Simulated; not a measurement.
# Si$_{2}$H$_{5}$ClO: nudged elastic band

The run: nudged elastic band of Si$_{2}$H$_{5}$ClO. Method and program: RKS PBE0-D4/def2-SVP.

Figures and captions count atoms from 1; the log counts them from 0 in places.

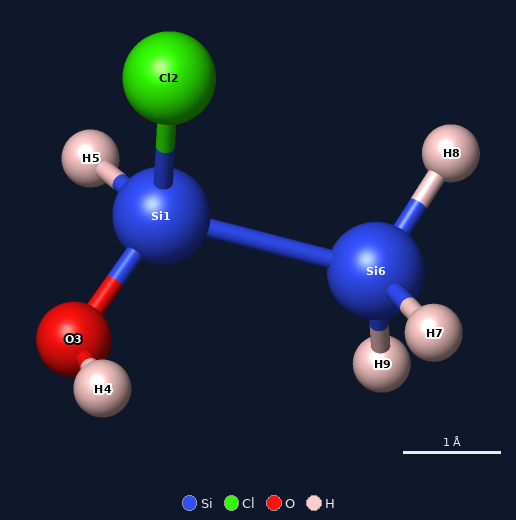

Figure 1. The input geometry (ball-and-stick view, seen at a tilt; atoms are numbered from 1 in the order of the input). Bond lengths as drawn: Cl–Si 2.07 Å, H–O 0.96 Å, H–Si 1.48 to 1.49 Å, O–Si 1.64 Å and Si–Si 2.34 Å.

## Input
```yaml
crystal:
  periodic: [false, false, false]
  atoms:
    - {symbol: Si, position_ang: [-0.157378, -0.381648, -0.906133]}
    - {symbol: Cl, position_ang: [1.189742, 0.586837, -2.138845]}
    - {symbol: O, position_ang: [-1.682798, 0.148048, -1.191201]}
    - {symbol: H, position_ang: [-1.879541, 1.072445, -1.029876]}
    - {symbol: H, position_ang: [-0.165307, -1.809426, -1.292690]}
    - {symbol: Si, position_ang: [0.559341, 0.022731, 1.286927]}
    - {symbol: H, position_ang: [0.458661, 1.481949, 1.563406]}
    - {symbol: H, position_ang: [1.971744, -0.410318, 1.448432]}
    - {symbol: H, position_ang: [-0.294464, -0.710717, 2.259881]}
basis:
  gaussian: {orbitals: def2-SVP}
hamiltonian: {xc: pbe0, dispersion: d4}
neb:
  images: 5
  climbing: true
  max_iterations: 40
  initial_path: idpp
  final_atoms:
    - {symbol: Si, position_ang: [-0.886354, -0.869463, -0.473567]}
    - {symbol: Cl, position_ang: [0.600118, 2.166607, -1.457335]}
    - {symbol: O, position_ang: [-1.145491, -0.093268, -1.773144]}
    - {symbol: H, position_ang: [-0.270876, 1.161073, -1.752279]}
    - {symbol: H, position_ang: [-1.626510, -2.143890, -0.251110]}
    - {symbol: Si, position_ang: [0.623458, -0.138494, 1.178261]}
    - {symbol: H, position_ang: [0.157357, 1.167741, 1.693780]}
    - {symbol: H, position_ang: [1.977053, -0.082482, 0.583386]}
    - {symbol: H, position_ang: [0.571246, -1.167923, 2.251909]}
```

Hardware: 4 threads of Intel Xeon @ 2.50GHz, 180 GiB of memory available, shared host.

Launched with:
```bash
dft run in.yaml --threads 4 --pin off --events-out ev --progress --plain --max-ram 9574MiB
```

## What the program printed
```
Functional definition: PBE0
  name "PBE0"
  cite "Adamo & Barone, J. Chem. Phys. 110, 6158 (1999) doi:10.1063/1.478522"
  cite "Perdew, Burke & Ernzerhof, Phys. Rev. Lett. 77, 3865 (1996) doi:10.1103/PhysRevLett.77.3865"
  parent pbe
  parameter a = 0.25
  parameter kappa = 0.804
  parameter beta = 0.06672455060314922
  exchange = (1 - a)*pbe_x(kappa = kappa, mu = beta*pi^2/3) + a*exact_x
  correlation = pbe_c(beta = beta)
934 factors; integrals over basis functions are off by at most 2.3e-4 eV
mean field evaluation 1: about -30381.5540 eV, gradient 4.5e1 eV
mean field evaluation 2: about -30374.6787 eV, gradient 7.5e1 eV
mean field evaluation 4: about -30385.1051 eV, gradient 1.5e0 eV
mean field evaluation 8: about -30385.1094 eV, gradient 9.5e-2 eV
mean field -30385.10937949 eV, -1116.6321739294 hartree, gradient 2.5e-5 eV, S^2 0.000000; 0 other end points of the search recorded, 0 dependent functions left out
the calculation of the forces begins
reference -30385.10940487 eV, -1116.6321748619 hartree; 29, 29 occupied and 64, 64 virtual orbitals, 934 factors
936 factors; integrals over basis functions are off by at most 9.5e-4 eV
mean field evaluation 16: about -30376.6802 eV, gradient 5.4e1 eV
mean field -30382.53454915 eV, -1116.5375506595 hartree, gradient 6.4e-5 eV, S^2 0.000000; 0 other end points of the search recorded, 0 dependent functions left out
[... from here on the field's lines of each further geometry are left out, up to the last ...]
WARN: NEB end point (image 0): max|allowed force component| = 5.293e-1 eV/Å (the criterion of neb.relax_end_points is 1.000e-2). That is over neb.f_tol: it is no minimum, so the barrier can be far off. Relax it first
WARN: NEB end point (image 6): max|allowed force component| = 8.043e-1 eV/Å (the criterion of neb.relax_end_points is 1.000e-2). That is over neb.f_tol: it is no minimum, so the barrier can be far off. Relax it first
NEB iter   1: max|band force component| = 5.182e0 eV/Å  barrier→ = 3.8080 eV  barrier← = 1.2424 eV  Δτ_max = 0.2000 Å  (172 SCF iters)
NEB iter   2: max|band force component| = 3.213e0 eV/Å  barrier→ = 3.0039 eV  barrier← = 0.4383 eV  Δτ_max = 0.2000 Å  (138 SCF iters)
NEB iter   3: max|band force component| = 5.787e0 eV/Å  barrier→ = 2.6332 eV  barrier← = 0.0676 eV  Δτ_max = 0.0997 Å  (136 SCF iters)
NEB iter   4: max|band force component| = 1.164e0 eV/Å  barrier→ = 2.5880 eV  barrier← = 0.0224 eV  Δτ_max = 0.1344 Å  (131 SCF iters)
NEB iter   5: max|band force component| = 6.261e-1 eV/Å  barrier→ = 2.5879 eV  barrier← = 0.0223 eV  Δτ_max = 0.1534 Å  (125 SCF iters)
NEB iter   6: max|band force component| = 8.374e-1 eV/Å  barrier→ = 2.5889 eV  barrier← = 0.0233 eV  Δτ_max = 0.0766 Å  (133 SCF iters)
NEB iter   7: max|band force component| = 2.750e-1 eV/Å  barrier→ = 2.5844 eV  barrier← = 0.0187 eV  CI = image 5  Δτ_max = 0.1082 Å  (126 SCF iters)
NEB iter   8: max|band force component| = 3.338e-1 eV/Å  barrier→ = 2.6055 eV  barrier← = 0.0399 eV  CI = image 5  Δτ_max = 0.0527 Å  (125 SCF iters)
NEB iter   9: max|band force component| = 2.554e-1 eV/Å  barrier→ = 2.6060 eV  barrier← = 0.0403 eV  CI = image 5  Δτ_max = 0.0527 Å  (119 SCF iters)
NEB iter  10: max|band force component| = 2.615e-1 eV/Å  barrier→ = 2.6053 eV  barrier← = 0.0397 eV  CI = image 5  Δτ_max = 0.0270 Å  (125 SCF iters)
NEB iter  11: max|band force component| = 1.016e-1 eV/Å  barrier→ = 2.6026 eV  barrier← = 0.0370 eV  CI = image 5  Δτ_max = 0.0539 Å  (120 SCF iters)
NEB iter  12: max|band force component| = 5.522e-2 eV/Å  barrier→ = 2.5973 eV  barrier← = 0.0316 eV  CI = image 5  Δτ_max = 0.0539 Å  (119 SCF iters)
NEB iter  13: max|band force component| = 7.735e-2 eV/Å  barrier→ = 2.5925 eV  barrier← = 0.0269 eV  CI = image 5  Δτ_max = 0.0270 Å  (119 SCF iters)
NEB iter  14: max|band force component| = 8.032e-2 eV/Å  barrier→ = 2.5900 eV  barrier← = 0.0243 eV  CI = image 5  Δτ_max = 0.0135 Å  (120 SCF iters)
NEB iter  15: max|band force component| = 7.823e-2 eV/Å  barrier→ = 2.5888 eV  barrier← = 0.0232 eV  CI = image 5  Δτ_max = 0.0135 Å  (117 SCF iters)
NEB iter  16: max|band force component| = 7.368e-2 eV/Å  barrier→ = 2.5876 eV  barrier← = 0.0219 eV  CI = image 5  Δτ_max = 0.0269 Å  (116 SCF iters)
NEB iter  17: max|band force component| = 6.926e-2 eV/Å  barrier→ = 2.5852 eV  barrier← = 0.0196 eV  CI = image 5  Δτ_max = 0.0540 Å  (118 SCF iters)
NEB iter  18: max|band force component| = 5.591e-2 eV/Å  barrier→ = 2.5815 eV  barrier← = 0.0159 eV  CI = image 5  Δτ_max = 0.0948 Å  (119 SCF iters)
NEB iter  19: max|band force component| = 6.109e-2 eV/Å  barrier→ = 2.5781 eV  barrier← = 0.0125 eV  CI = image 5  Δτ_max = 0.0288 Å  (125 SCF iters)
NEB iter  20: max|band force component| = 8.023e-2 eV/Å  barrier→ = 2.5778 eV  barrier← = 0.0121 eV  CI = image 5  Δτ_max = 0.0144 Å  (119 SCF iters)
NEB iter  21: max|band force component| = 7.297e-2 eV/Å  barrier→ = 2.5776 eV  barrier← = 0.0119 eV  CI = image 5  Δτ_max = 0.0144 Å  (112 SCF iters)
NEB iter  22: max|band force component| = 5.103e-2 eV/Å  barrier→ = 2.5776 eV  barrier← = 0.0119 eV  CI = image 5  Δτ_max = 0.0087 Å  (117 SCF iters)
the calculation of the forces begins
reference -30382.51549973 eV, -1116.5368506065 hartree; 29, 29 occupied and 64, 64 virtual orbitals, 936 factors
these checks for a lower state are left out or cut short: stability, starts, cluster_reference, orbital_swaps, neighbouring_geometries, increment
936 factors; integrals over basis functions are off by at most 7.2e-4 eV
mean field evaluation 1024: about -30382.5320 eV, gradient 1.6e-6 eV
mean field -30382.53196000 eV, -1116.5374555103 hartree, gradient 2.3e-6 eV, S^2 0.000000; 0 other end points of the search recorded, 0 dependent functions left out
the calculation of the forces begins
reference -30382.53198542 eV, -1116.5374564442 hartree; 29, 29 occupied and 64, 64 virtual orbitals, 936 factors
NEB iter  23: max|band force component| = 1.665e-2 eV/Å  barrier→ = 2.5777 eV  barrier← = 0.0120 eV  CI = image 5  CI's point: of a kind that is not told: the force calls were inconclusive, a negative curvature could not be distinguished from the path's own, the only one lies far off the path, or fixed occupations may fill a level only in part  Δτ_max = 0.0000 Å  (884 SCF iters)
```

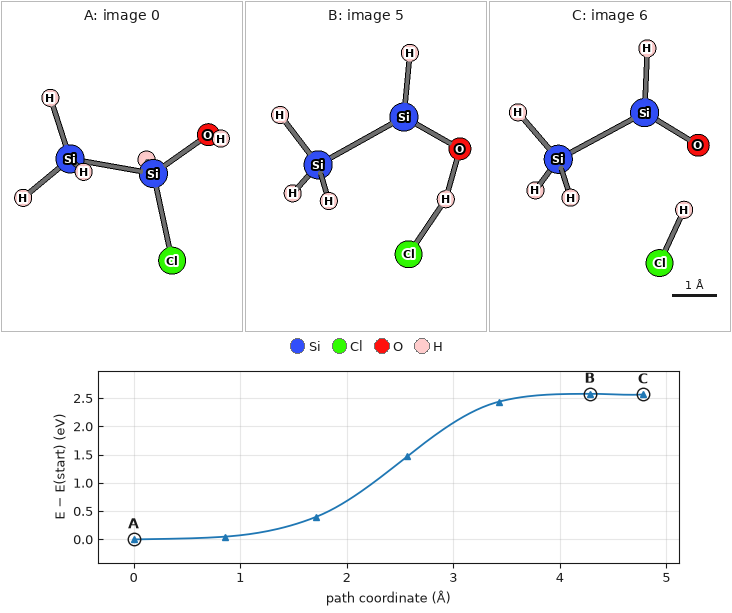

Figure 2. Images of the last band (counted from 0; ball-and-stick, seen at a tilt) above the energy along the path; the line is a cubic interpolation that uses the forces. The highest image is number 5, 2.578 eV above the start and 0.012 eV above the end (the climbing image); the end lies 2.566 eV above the start. The path is 4.78 Å long. The band converged in 23 iterations. The end points carry forces over 0.1 eV/Å, so they aren't fully relaxed minima and the barriers are approximate.

```
Total energy: -30382.71851669 eV, -1116.5443113422 hartree
Atom 0 at    -0.735375    -0.792559    -0.658986 Å, force    -0.002235    -0.004145     0.010706 eV/Å
Atom 1 at     0.878753     1.931760    -1.055774 Å, force     0.007799     0.005522     0.007440 eV/Å
Atom 2 at    -0.726079    -0.037493    -2.040941 Å, force     0.006025     0.011643    -0.013775 eV/Å
Atom 3 at    -0.027681     0.926543    -1.814181 Å, force    -0.013344    -0.011210    -0.008415 eV/Å
Atom 4 at    -1.543922    -2.046870    -0.667386 Å, force     0.000291    -0.001575     0.002333 eV/Å
Atom 5 at     0.406663    -0.038865     1.256755 Å, force     0.001006    -0.000769     0.002387 eV/Å
Atom 6 at    -0.182071     1.243756     1.715156 Å, force    -0.000608     0.001220    -0.000481 eV/Å
Atom 7 at     1.869464    -0.077695     1.010226 Å, force     0.000613     0.000387     0.000263 eV/Å
Atom 8 at     0.060247    -1.108677     2.255032 Å, force     0.000453    -0.001073    -0.000458 eV/Å
Dipole moment:    -0.388778    -0.899451     0.549114 e Å
```

## The last band as extended XYZ (Å, eV, eV/Å)
```
9
Properties=species:S:1:pos:R:3:forces:R:3 image=0 energy=-30385.29615
Si   -0.1574   -0.3816   -0.9061    0.3560  -0.2758   0.1751
Cl    1.1897    0.5868   -2.1388    0.2103   0.1605  -0.1446
O    -1.6828    0.1480   -1.1912   -0.5293   0.0689  -0.1066
H    -1.8795    1.0724   -1.0299   -0.0514   0.1604   0.0424
H    -0.1653   -1.8094   -1.2927    0.0080  -0.1279   0.0126
Si    0.5593    0.0227    1.2869   -0.0442  -0.0238  -0.1220
H     0.4587    1.4819    1.5634   -0.0059   0.1383   0.0262
H     1.9717   -0.4103    1.4484    0.1393  -0.0380   0.0184
H    -0.2945   -0.7107    2.2599   -0.0829  -0.0626   0.0986
9
Properties=species:S:1:pos:R:3:forces:R:3 image=1 energy=-30385.24744
Si   -0.2215   -0.3744   -0.8384    0.0253   0.0023  -0.0129
Cl    1.2965    0.5013   -1.9685    0.0180  -0.0428  -0.0577
O    -1.6601    0.3038   -1.3082    0.0037  -0.0071   0.0330
H    -1.6206    1.2183   -1.6060   -0.0475   0.0217   0.0685
H    -0.3251   -1.8240   -1.1568    0.0441   0.0023  -0.0334
Si    0.4898   -0.0132    1.3714    0.0000   0.0043  -0.0103
H     0.2056    1.3888    1.8051   -0.0007   0.0096  -0.0188
H     1.9681   -0.2340    1.3608    0.0030  -0.0084   0.0471
H    -0.1327   -0.9668    2.3405   -0.0459   0.0181  -0.0155
9
Properties=species:S:1:pos:R:3:forces:R:3 image=2 energy=-30384.89663
Si   -0.3369   -0.3681   -0.7579    0.1175   0.0726  -0.0572
Cl    1.2810    0.7183   -1.5816    0.1595  -0.3900  -0.2901
O    -1.5802    0.3508   -1.5903   -0.1401   0.1104   0.2386
H    -1.2150    1.1072   -2.0681   -0.2891   0.0848   0.0320
H    -0.5225   -1.8309   -1.0125    0.3877   0.0554  -0.1943
Si    0.4089   -0.0441    1.4399   -0.0603   0.0160   0.0380
H     0.1086    1.3361    1.9177    0.0057   0.0287   0.0575
H     1.8815   -0.1994    1.2193   -0.0434  -0.0106   0.1430
H    -0.0254   -1.0700    2.4334   -0.1375   0.0326   0.0325
9
Properties=species:S:1:pos:R:3:forces:R:3 image=3 energy=-30383.82320
Si   -0.4233   -0.4454   -0.7152    0.3384   0.3164  -0.1258
Cl    1.1798    1.1103   -1.2337    0.2110  -0.8007  -0.2979
O    -1.3412    0.2279   -1.9072   -0.4013   0.2022   0.1825
H    -0.8110    1.0072   -2.1523   -0.5431   0.1538  -0.2059
H    -0.8681   -1.8943   -0.8541    0.7222   0.1369  -0.2358
Si    0.3988   -0.0508    1.4244   -0.1338  -0.0362   0.1844
H     0.0033    1.3156    1.8564    0.0633   0.0587   0.1300
H     1.8686   -0.1777    1.1734   -0.1132  -0.0258   0.1936
H    -0.0068   -1.0929    2.4082   -0.1436  -0.0053   0.1749
9
Properties=species:S:1:pos:R:3:forces:R:3 image=4 energy=-30382.85892
Si   -0.5827   -0.6256   -0.6722    0.1047   0.1116  -0.0261
Cl    1.0833    1.5629   -1.0338    0.1181  -0.2155   0.0169
O    -1.0387    0.0946   -2.0444   -0.1756   0.0619  -0.0040
H    -0.4425    0.9089   -2.0583   -0.2266  -0.0030  -0.1355
H    -1.2195   -1.9868   -0.7632    0.2118   0.0258  -0.0740
Si    0.4254   -0.0218    1.3395   -0.0042   0.0053   0.0614
H    -0.1137    1.2886    1.7778    0.0183   0.0260   0.0370
H     1.8904   -0.1384    1.1379    0.0064  -0.0268   0.0917
H    -0.0019   -1.0824    2.3166   -0.0529   0.0148   0.0326
9
Properties=species:S:1:pos:R:3:forces:R:3 image=5 energy=-30382.71849
Si   -0.7354   -0.7926   -0.6590   -0.0022  -0.0041   0.0107
Cl    0.8788    1.9318   -1.0558    0.0078   0.0055   0.0074
O    -0.7261   -0.0375   -2.0409    0.0060   0.0116  -0.0138
H    -0.0277    0.9265   -1.8142   -0.0133  -0.0112  -0.0084
H    -1.5439   -2.0469   -0.6674    0.0003  -0.0016   0.0023
Si    0.4067   -0.0389    1.2568    0.0010  -0.0008   0.0024
H    -0.1821    1.2438    1.7152   -0.0006   0.0012  -0.0005
H     1.8695   -0.0777    1.0102    0.0006   0.0004   0.0003
H     0.0602   -1.1087    2.2550    0.0005  -0.0011  -0.0005
9
Properties=species:S:1:pos:R:3:forces:R:3 image=6 energy=-30382.73052
Si   -0.8164   -0.8529   -0.6098    0.0127  -0.3955   0.7690
Cl    0.9419    2.1010   -1.3699   -0.0164  -0.0645   0.0760
O    -0.8009   -0.1075   -1.9524   -0.0098   0.4191  -0.8043
H     0.1024    1.1169   -1.7983    0.0288   0.0789  -0.0696
H    -1.6333   -2.0947   -0.4995   -0.0531  -0.0867   0.0183
Si    0.3892   -0.1242    1.2764   -0.0258   0.0114  -0.0906
H    -0.1135    1.2116    1.6662   -0.0548   0.1328   0.0398
H     1.8306   -0.1313    0.9422    0.1452  -0.0052  -0.0342
H     0.1000   -1.1190    2.3451   -0.0269  -0.0905   0.0955
```

## Key numbers

```csv
quantity,value
outcome,converged
"barrier, forward",2.578 eV
"barrier, backward",0.012 eV
dipole moment (one image of the band),5.40 D
wall time,5.8 min (CPU time 18 min)
peak memory,0.47 GiB
```
